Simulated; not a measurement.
Run report: W, single-point calculation (part 1 of 2)

- system: W (slab, 27 atoms in the cell)
- method: DFT, PBEsol, plane waves, PAW, no spin polarisation

The structure derives from an entry of the Crystallography Open Database.

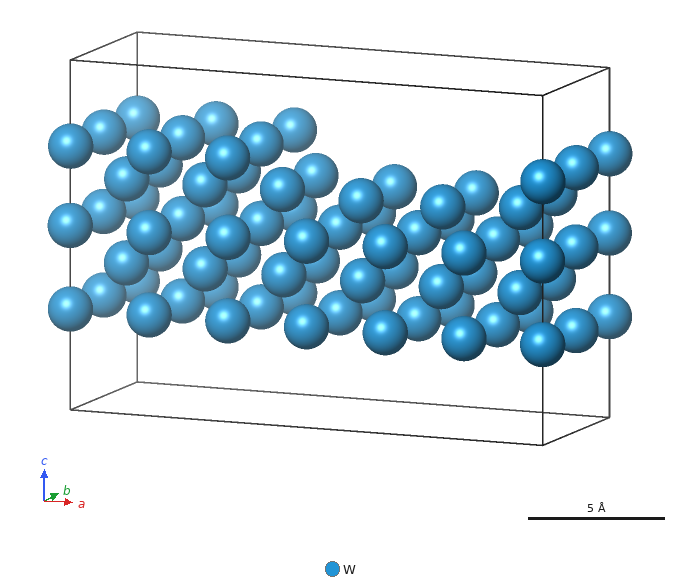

**Figure 1.** The input geometry (spheres-only view of the 1 × 2 repeat of the cell, with the vacuum cut short, seen slightly off an axis). An atom can appear more than once, as a periodic image.

### Input file
```yaml
crystal:
  lattice:
    - [18.9260850655, 0.0, 0.0]
    - [0.0, 3.1543475109, 0.0]
    - [0.0, 0.0, 18.3086950218]
  atoms:
    - { symbol: W, position: [0.0, 0.0, 0.0819282859] }
    - { symbol: W, position: [0.0833333333, 0.5, 0.1680717141] }
    - { symbol: W, position: [0.1666666667, 0.0, 0.0819282859] }
    - { symbol: W, position: [0.25, 0.5, 0.1680717141] }
    - { symbol: W, position: [0.3333333333, 0.0, 0.0819282859] }
    - { symbol: W, position: [0.4166666667, 0.5, 0.1680717141] }
    - { symbol: W, position: [0.5, 0.0, 0.0819282859] }
    - { symbol: W, position: [0.5833333333, 0.5, 0.1680717141] }
    - { symbol: W, position: [0.6666666667, 0.0, 0.0819282859] }
    - { symbol: W, position: [0.75, 0.5, 0.1680717141] }
    - { symbol: W, position: [0.8333333333, 0.0, 0.0819282859] }
    - { symbol: W, position: [0.9166666667, 0.5, 0.1680717141] }
    - { symbol: W, position: [-0.0003822342, 0.0, 0.2530178131] }
    - { symbol: W, position: [0.0839024423, 0.5, 0.3401727696] }
    - { symbol: W, position: [0.1666666667, 0.0, 0.2505013758] }
    - { symbol: W, position: [0.249430891, 0.5, 0.3401727696] }
    - { symbol: W, position: [0.3337155675, 0.0, 0.2530178131] }
    - { symbol: W, position: [0.413639904, 0.5, 0.3422426327] }
    - { symbol: W, position: [0.5000269477, 0.0, 0.2571947184] }
    - { symbol: W, position: [0.5801457154, 0.5, 0.3315568126] }
    - { symbol: W, position: [0.6666666667, 0.0, 0.2581796807] }
    - { symbol: W, position: [0.7531876179, 0.5, 0.3315568126] }
    - { symbol: W, position: [0.8333063857, 0.0, 0.2571947184] }
    - { symbol: W, position: [0.9196934294, 0.5, 0.3422426327] }
    - { symbol: W, position: [0.0005488217, 0.0, 0.4154243291] }
    - { symbol: W, position: [0.1666666667, 0.0, 0.4159619108] }
    - { symbol: W, position: [0.3327845117, 0.0, 0.4154243291] }
basis:
  ecutwfc: 420
kpoints:
  mp_grid: { grid: [2, 10, 1] }
hamiltonian:
  xc: pbesol
scf:
  occupations: { method: tetrahedron }
  convergence: { dr2_threshold: 0.0001 }
output:
  forces: true
  eigenvalues: true
efield:
  axis: 3
  dipole_correction: true
  ramp_width: 0.04
```

Run on 4 threads of Intel Xeon @ 2.90GHz (Ice Lake), 192 GiB of memory available, shared host.

Launched with:
```bash
dft run input.yaml --threads 4 --pin off --max-ram 11264MiB --backend cpu --events-out ev --progress --plain --runs-dir out
```

### The program's output
```
Warning: output.forces, output.stress, relax.cell or npt_langevin: where a Kohn–Sham band that disperses or a degenerate level is filled in part under the method tetrahedron, the forces or the stress that this run publishes need not agree with its energy (scf.occupations.method in the input reference, under Limitations); prefer a smearing scheme for the forces or the stress
Warning: scf.convergence.dr2_threshold = 1e-4 eV is looser than this run's default, which is 1e-7 eV or tighter. The error in the forces grows as the threshold's square root, so leave the key out unless less accurate forces are enough
band count auto-derived: 229 (N_el = 378.0; filled up to band 189; 227 by the electrons, moments and atoms)
Engine: dft, x86_64-unknown-linux-gnu
Pseudopotentials: kind: paw
Pseudopotential: W, paw, valence charge 14, recommended cutoff 420 eV (normal), W.paw
Functional definition: PBEsol
  exchange = pbesol_x
  correlation = pbesol_c
Crystal: 27 atoms, lattice volume = 1093.019 Å³
Basis set: ecut = 420 eV, 21361 PW (Γ), exchange–correlation on 256×48×250 points (8 copies of the dense FFT grid, shifted against one another)
Bands: 229, of which v1, the nominal top of the filled ones, is band 189 counted from 1 (188 counted from 0)
Symmetry: 4 space group operations
Space group: Pmm2 (ITA 25), of the structure as read, at distance tolerance 1.0e-4 Å
k-points: 12 of 20
Non-local potential: W, projectors of the file, l = 0: 3, l = 1: 2, l = 2: 2, l = 3: 1
PAW form: soft (Blöchl's): semilocal exchange-correlation on the pseudo side does not see the compensation charge
PAW frozen core: W, regenerated for the run's functional, and the local potential with it (the file was generated under x = pbe(κ = 0.804, μ = 0.2195149727645171), c = pbe(β = 0.06672455060314922))
PAW one-centre angular grid: W, 590 points (default); XC on 64 Gauss nodes
Initial density: superposition of atomic densities (neutral atoms: chi_scale 0, normalization atom), corrected by the library's trained network
Initial wavefunctions: pseudopotential atomic-orbital guess
Functional: x = pbesol(κ = 0.804, μ = 0.12345679012345678), c = pbesol(β = 0.046)
SCF iter   1: F=—  HF=-276894.107881 eV  |F-HF|=—  |Δ(HF+E_count)|=         —  Δρ=8.53e-3  dr2=7.98e0  ethr=1.77e-3  p=0.027 e·Å  D=4.51e-3 V/Å  ΔV_dip=-0.08 eV  dr2_dipole=7.88e-1  V_vac-E_F(+/−)=4.56/4.64 eV  ⟨swp⟩=10.3  Hψ=13080  notcnv=0  defer=199
efield: sawtooth ramp at fractional position 0.7289 (placed from the atoms, in the widest stretch of the axis that holds none; the zero of the levels goes with the place), width 0.0400; the density the first Hamiltonian is built on has a dipole p = 0.027 e·Å; the dipole correction subtracts the counter field D = 4.51e-3 V/Å, which shifts the + side's vacuum level by -0.08 eV against the − side's; the planar-averaged density in the ramp window peaks in size at 1.1e-4 e/Å³
preconditioner: auto → none  [metal: no gap  n_scr=214 (ndim 8)  ℏωp=14.3 eV  f_vac=0.500  sad-step TF]
SCF iter   2: F=—  HF=-276893.865916 eV  |F-HF|=—  |Δ(HF+E_count)|=   2.42e-1  Δρ=5.79e-3  dr2=2.47e0  ethr=1.77e-3  p=0.030 e·Å  D=4.97e-3 V/Å  ΔV_dip=-0.09 eV  dr2_dipole=9.60e-2  V_vac-E_F(+/−)=4.56/4.66 eV  ⟨swp⟩=1.0  Hψ=3168  notcnv=0  defer=257  κ⁻¹=1.0e0(r=1)
SCF iter   3: F=—  HF=-276898.371511 eV  |F-HF|=—  |Δ(HF+E_count)|=    4.51e0  Δρ=2.86e-2  dr2=1.65e2  ethr=6.53e-4  p=0.086 e·Å  D=1.42e-2 V/Å  ΔV_dip=-0.26 eV  dr2_dipole=3.38e0  V_vac-E_F(+/−)=3.45/3.71 eV  ⟨swp⟩=4.8  Hψ=7750  notcnv=0  defer=367  κ⁻¹=6.1e-2(r=2)
SCF iter   4: F=—  HF=-276896.582573 eV  |F-HF|=—  |Δ(HF+E_count)|=    1.79e0  Δρ=2.39e-2  dr2=1.45e2  ethr=6.53e-4  p=-0.290 e·Å  D=-4.80e-2 V/Å  ΔV_dip=0.88 eV  dr2_dipole=7.45e1  V_vac-E_F(+/−)=4.47/3.59 eV  ⟨swp⟩=4.8  Hψ=6799  notcnv=0  defer=370  κ⁻¹=1.4e-2(r=3)
SCF iter   5: F=—  HF=-276894.088217 eV  |F-HF|=—  |Δ(HF+E_count)|=    2.49e0  Δρ=8.74e-3  dr2=1.13e1  ethr=6.53e-4  p=0.099 e·Å  D=1.64e-2 V/Å  ΔV_dip=-0.30 eV  dr2_dipole=3.18e0  V_vac-E_F(+/−)=4.05/4.35 eV  ⟨swp⟩=3.9  Hψ=6969  notcnv=0  defer=379  κ⁻¹=2.4e-3(r=4)
SCF iter   6: F=—  HF=-276893.851251 eV  |F-HF|=—  |Δ(HF+E_count)|=   2.37e-1  Δρ=5.22e-3  dr2=2.77e0  ethr=6.53e-4  p=0.051 e·Å  D=8.48e-3 V/Å  ΔV_dip=-0.16 eV  dr2_dipole=3.03e-6  V_vac-E_F(+/−)=4.17/4.32 eV  ⟨swp⟩=3.2  Hψ=3710  notcnv=0  defer=374  κ⁻¹=4.8e-4(r=5)
SCF iter   7: F=—  HF=-276893.878473 eV  |F-HF|=—  |Δ(HF+E_count)|=   2.72e-2  Δρ=5.01e-3  dr2=4.90e0  ethr=6.53e-4  p=0.040 e·Å  D=6.58e-3 V/Å  ΔV_dip=-0.12 eV  dr2_dipole=1.89e-1  V_vac-E_F(+/−)=4.24/4.36 eV  ⟨swp⟩=2.8  Hψ=3405  notcnv=0  defer=374  κ⁻¹=1.6e-4(r=6)
SCF iter   8: F=—  HF=-276893.769107 eV  |F-HF|=—  |Δ(HF+E_count)|=   1.09e-1  Δρ=2.52e-3  dr2=5.00e-1  ethr=6.53e-4  p=0.050 e·Å  D=8.29e-3 V/Å  ΔV_dip=-0.15 eV  dr2_dipole=7.36e-3  V_vac-E_F(+/−)=4.25/4.41 eV  ⟨swp⟩=2.2  Hψ=3573  notcnv=0  defer=368  κ⁻¹=7.8e-5(r=7)
SCF iter   9: F=—  HF=-276893.754123 eV  |F-HF|=—  |Δ(HF+E_count)|=   1.50e-2  Δρ=1.70e-3  dr2=2.00e-1  ethr=1.32e-4  p=0.044 e·Å  D=7.21e-3 V/Å  ΔV_dip=-0.13 eV  dr2_dipole=1.70e-3  V_vac-E_F(+/−)=4.26/4.39 eV  ⟨swp⟩=2.8  Hψ=3588  notcnv=0  defer=369  κ⁻¹=1.2e-5(r=8)
SCF iter  10: F=—  HF=-276893.754551 eV  |F-HF|=—  |Δ(HF+E_count)|=   4.28e-4  Δρ=1.56e-3  dr2=1.22e-1  ethr=5.29e-5  p=0.043 e·Å  D=7.05e-3 V/Å  ΔV_dip=-0.13 eV  dr2_dipole=3.96e-5  V_vac-E_F(+/−)=4.24/4.37 eV  ⟨swp⟩=2.8  Hψ=3322  notcnv=0  defer=369  κ⁻¹=2.0e-5(r=8)
SCF iter  11: F=—  HF=-276893.754306 eV  |F-HF|=—  |Δ(HF+E_count)|=   2.44e-4  Δρ=1.50e-3  dr2=3.02e-1  ethr=3.22e-5  p=0.053 e·Å  D=8.76e-3 V/Å  ΔV_dip=-0.16 eV  dr2_dipole=2.95e-2  V_vac-E_F(+/−)=4.20/4.36 eV  ⟨swp⟩=2.9  Hψ=3481  notcnv=0  defer=369  κ⁻¹=3.8e-5(r=8)
SCF iter  12: F=—  HF=-276893.748198 eV  |F-HF|=—  |Δ(HF+E_count)|=   6.11e-3  Δρ=5.40e-4  dr2=1.72e-2  ethr=3.22e-5  p=0.044 e·Å  D=7.24e-3 V/Å  ΔV_dip=-0.13 eV  dr2_dipole=6.17e-4  V_vac-E_F(+/−)=4.22/4.35 eV  ⟨swp⟩=2.1  Hψ=3303  notcnv=0  defer=369  κ⁻¹=7.6e-6(r=8)
SCF iter  13: F=—  HF=-276893.749041 eV  |F-HF|=—  |Δ(HF+E_count)|=   8.43e-4  Δρ=5.79e-4  dr2=2.16e-2  ethr=4.55e-6  p=0.047 e·Å  D=7.72e-3 V/Å  ΔV_dip=-0.14 eV  dr2_dipole=6.07e-6  V_vac-E_F(+/−)=4.21/4.35 eV  ⟨swp⟩=3.0  Hψ=3943  notcnv=0  defer=369  κ⁻¹=8.5e-5(r=8)
SCF iter  14: F=—  HF=-276893.748661 eV  |F-HF|=—  |Δ(HF+E_count)|=   3.81e-4  Δρ=4.15e-4  dr2=1.77e-2  ethr=4.55e-6  p=0.052 e·Å  D=8.60e-3 V/Å  ΔV_dip=-0.16 eV  dr2_dipole=6.82e-3  V_vac-E_F(+/−)=4.20/4.36 eV  ⟨swp⟩=2.9  Hψ=3363  notcnv=0  defer=369  κ⁻¹=6.5e-5(r=8)
SCF iter  15: F=—  HF=-276893.754685 eV  |F-HF|=—  |Δ(HF+E_count)|=   6.02e-3  Δρ=1.36e-3  dr2=4.02e-1  ethr=4.55e-6  p=0.032 e·Å  D=5.24e-3 V/Å  ΔV_dip=-0.10 eV  dr2_dipole=1.96e-1  V_vac-E_F(+/−)=4.23/4.33 eV  ⟨swp⟩=3.2  Hψ=3466  notcnv=0  defer=369  κ⁻¹=2.1e-4(r=8)
SCF iter  16: F=—  HF=-276893.748338 eV  |F-HF|=—  |Δ(HF+E_count)|=   6.35e-3  Δρ=3.23e-4  dr2=9.29e-3  ethr=4.55e-6  p=0.047 e·Å  D=7.77e-3 V/Å  ΔV_dip=-0.14 eV  dr2_dipole=1.50e-4  V_vac-E_F(+/−)=4.21/4.36 eV  ⟨swp⟩=2.8  Hψ=3720  notcnv=0  defer=369  κ⁻¹=5.1e-4(r=8)
SCF iter  17: F=—  HF=-276893.749086 eV  |F-HF|=—  |Δ(HF+E_count)|=   7.48e-4  Δρ=4.92e-4  dr2=4.08e-2  ethr=2.46e-6  p=0.048 e·Å  D=7.91e-3 V/Å  ΔV_dip=-0.14 eV  dr2_dipole=1.32e-3  V_vac-E_F(+/−)=4.21/4.35 eV  ⟨swp⟩=2.7  Hψ=3673  notcnv=0  defer=369  κ⁻¹=3.5e-4(r=8)
SCF iter  18: F=—  HF=-276893.748281 eV  |F-HF|=—  |Δ(HF+E_count)|=   8.04e-4  Δρ=2.46e-4  dr2=8.47e-3  ethr=2.46e-6  p=0.046 e·Å  D=7.66e-3 V/Å  ΔV_dip=-0.14 eV  dr2_dipole=2.67e-4  V_vac-E_F(+/−)=4.21/4.35 eV  ⟨swp⟩=2.8  Hψ=3332  notcnv=0  defer=369  κ⁻¹=1.9e-4(r=8)
SCF iter  19: F=—  HF=-276893.748177 eV  |F-HF|=—  |Δ(HF+E_count)|=   1.04e-4  Δρ=2.39e-4  dr2=5.06e-3  ethr=2.24e-6  p=0.047 e·Å  D=7.79e-3 V/Å  ΔV_dip=-0.14 eV  dr2_dipole=2.74e-5  V_vac-E_F(+/−)=4.21/4.35 eV  ⟨swp⟩=2.4  Hψ=3268  notcnv=0  defer=369  κ⁻¹=2.0e-4(r=8)
SCF iter  20: F=—  HF=-276893.748110 eV  |F-HF|=—  |Δ(HF+E_count)|=   6.69e-5  Δρ=1.05e-4  dr2=5.74e-4  ethr=1.34e-6  p=0.047 e·Å  D=7.75e-3 V/Å  ΔV_dip=-0.14 eV  dr2_dipole=6.70e-6  V_vac-E_F(+/−)=4.20/4.35 eV  ⟨swp⟩=2.6  Hψ=3317  notcnv=0  defer=369  κ⁻¹=3.9e-5(r=8)
SCF iter  21: F=—  HF=-276893.748338 eV  |F-HF|=—  |Δ(HF+E_count)|=   2.28e-4  Δρ=2.78e-4  dr2=8.84e-3  ethr=1.52e-7  p=0.046 e·Å  D=7.62e-3 V/Å  ΔV_dip=-0.14 eV  dr2_dipole=3.21e-4  V_vac-E_F(+/−)=4.21/4.35 eV  ⟨swp⟩=3.3  Hψ=4496  notcnv=0  defer=370  κ⁻¹=1.1e-4(r=8)
SCF iter  22: F=—  HF=-276893.748077 eV  |F-HF|=—  |Δ(HF+E_count)|=   2.61e-4  Δρ=1.04e-4  dr2=1.35e-3  ethr=1.52e-7  p=0.047 e·Å  D=7.83e-3 V/Å  ΔV_dip=-0.14 eV  dr2_dipole=6.65e-6  V_vac-E_F(+/−)=4.21/4.35 eV  ⟨swp⟩=3.3  Hψ=3642  notcnv=0  defer=370  κ⁻¹=7.0e-5(r=8)
SCF iter  23: F=—  HF=-276893.748075 eV  |F-HF|=—  |Δ(HF+E_count)|=   1.21e-6  Δρ=5.85e-5  dr2=2.10e-4  ethr=1.52e-7  p=0.047 e·Å  D=7.85e-3 V/Å  ΔV_dip=-0.14 eV  dr2_dipole=5.34e-6  V_vac-E_F(+/−)=4.21/4.35 eV  ⟨swp⟩=2.4  Hψ=3076  notcnv=0  defer=370  κ⁻¹=6.3e-5(r=8)
SCF iter  24: F=—  HF=-276893.748074 eV  |F-HF|=—  |Δ(HF+E_count)|=   1.55e-6  Δρ=4.39e-5  dr2=1.23e-4  ethr=5.55e-8  p=0.047 e·Å  D=7.81e-3 V/Å  ΔV_dip=-0.14 eV  dr2_dipole=7.85e-6  V_vac-E_F(+/−)=4.21/4.35 eV  ⟨swp⟩=3.0  Hψ=3659  notcnv=0  defer=370  κ⁻¹=1.3e-4(r=8)
SCF iter  25: F=—  HF=-276893.748155 eV  |F-HF|=—  |Δ(HF+E_count)|=   8.11e-5  Δρ=9.40e-5  dr2=1.81e-3  ethr=3.25e-8  p=0.048 e·Å  D=8.00e-3 V/Å  ΔV_dip=-0.15 eV  dr2_dipole=9.12e-4  V_vac-E_F(+/−)=4.20/4.35 eV  ⟨swp⟩=3.2  Hψ=3817  notcnv=0  defer=370  κ⁻¹=2.9e-4(r=8)
SCF iter  26: F=—  HF=-276893.748073 eV  |F-HF|=—  |Δ(HF+E_count)|=   8.23e-5  Δρ=3.29e-5  dr2=1.09e-4  ethr=3.25e-8  p=0.047 e·Å  D=7.78e-3 V/Å  ΔV_dip=-0.14 eV  dr2_dipole=3.73e-5  V_vac-E_F(+/−)=4.21/4.35 eV  ⟨swp⟩=3.2  Hψ=3374  notcnv=0  defer=370  κ⁻¹=1.6e-4(r=8)
SCF iter  27: F=—  HF=-276893.748076 eV  |F-HF|=—  |Δ(HF+E_count)|=   3.28e-6  Δρ=5.43e-5  dr2=4.20e-4  ethr=2.88e-8  p=0.047 e·Å  D=7.80e-3 V/Å  ΔV_dip=-0.14 eV  dr2_dipole=9.47e-6  V_vac-E_F(+/−)=4.20/4.35 eV  ⟨swp⟩=3.0  Hψ=3307  notcnv=0  defer=370  κ⁻¹=2.6e-4(r=8)
SCF iter  28: F=—  HF=-276893.748082 eV  |F-HF|=—  |Δ(HF+E_count)|=   6.39e-6  Δρ=2.63e-5  dr2=1.29e-4  ethr=2.88e-8  p=0.047 e·Å  D=7.84e-3 V/Å  ΔV_dip=-0.14 eV  dr2_dipole=9.32e-6  V_vac-E_F(+/−)=4.20/4.35 eV  ⟨swp⟩=3.0  Hψ=3490  notcnv=0  defer=370  κ⁻¹=2.1e-4(r=8)
SCF iter  29: F=-276893.748039 eV  HF=-276893.748078 eV  |F-HF|=3.86e-5  |Δ(HF+E_count)|=   4.65e-6  Δρ=2.15e-5  dr2=4.13e-5  ethr=2.65e-8  p=0.047 e·Å  D=7.82e-3 V/Å  ΔV_dip=-0.14 eV  dr2_dipole=7.79e-8  V_vac-E_F(+/−)=4.20/4.35 eV  ⟨swp⟩=10.5  Hψ=11002  notcnv=0
WARN: efield: at this solve's end the planar-averaged density reaches 2.21e-5 e/Å³ inside the ramp window [0.6743, 0.8236] (bound 1e-5 e/Å³); the window's nearer edge stands 4.73 Å from this solve's nearest atom along the axis. Its work functions, free energy, forces, stress, dipole, levels and responses can be off, and this figure does not tell by how much. A short vacuum, a low `basis.ecutwfc` or `basis.ecutrho_ratio` and negative occupations (`scf.occupations.method`) can put density there. See the manual's quickstart, § The vacuum guard
SCF 1 converged in 29 iterations: F = -276893.748039 eV  dr2 = 4.13e-5
  greatest PAW one-centre occupation: 1.000 electrons in one spin orbital (limit 2), on the W atom at site 9 (counted from 0), in its partial waves of l = 0
```

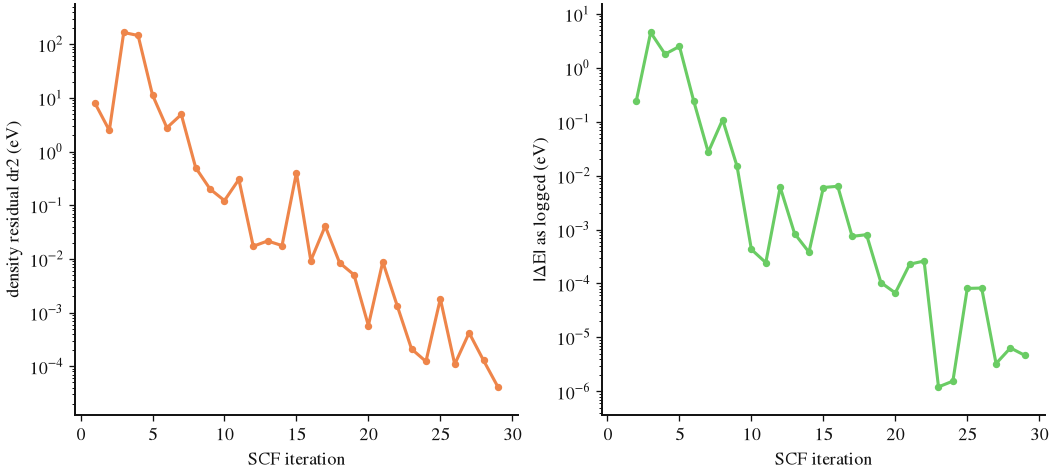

**Figure 2.** Convergence of the self-consistent field: density residual dr2 and size of the energy change against the SCF iteration. The residual falls unevenly and jumps up by a factor of two or more 7 times on the way down.

```
SCF converged after 29 iterations
Stability not checked: this state was not tested for a lower state beside it, because cold or Methfessel-Paxton smearing, or corrected tetrahedra, fill the levels in a way that the test cannot read (fill_not_monotonic; see scf.lower_state_search)
Free energy (F): -276893.748039 eV
Harris-Foulkes:  -276893.748078 eV  (|F-HF|=3.86e-5)
Internal energy: -276893.745240 eV  (E = F + TS)
E sigma→0 (E₀):  -276893.748039 eV
Entropy (-TS):   -0.002799 eV (-0.104 meV/atom)
Fermi energy:    6.246659 eV
Dipole field:    D = 0.007984 V/Å  (p = 0.048225 e·Å, saw-weighted, corrected)
Work function:   Φ+ = 4.2030 eV   Φ− = 4.3490 eV
Levels:          The Fermi level and band energies are counted from a zero that moves with the ramp; work functions are not
Vacuum region:   at the solve's end the planar-averaged density reaches 2.21e-5 e/Å³ inside the ramp window [0.6743, 0.8236] (bound 1e-5 e/Å³)
--- Per-component energies (eV) ---
  E_band       = -8243.482076
  E_kinetic    = 12098.866822
  E_local      = -269114.204009  (includes V_loc(G=0)·N_el)
  E_nonlocal   = 120.019044
  E_hartree    = 129236.475491
  E_xc         = -7116.434803
  E_vxc        = -6385.626955  (∫ρ·V_xc dr)
  E_paw        = -227778.409129  (= ΣΔE_a)
  E_vpaw       = -3436.500627  (= ΣTr[D̂ρ^β])
  E_aug_tail   = -0.001659  (compensation charges beyond the density's cutoff)
  E_efield     = 0.000193  (sawtooth field / dipole correction)
  E_vefield    = 0.855087  (∫n·V_field dr)
  E_ewald      = 85653.954422
  E_core_change = 5.988389  (= ΣΔE_core)
  E_smearing   = -0.002799  (= −TS)
  E_closure    = 0.000000  (closes the sum)
  Σ components = -276893.748039   (vs F -276893.748039, Δ=0.00e0)
```
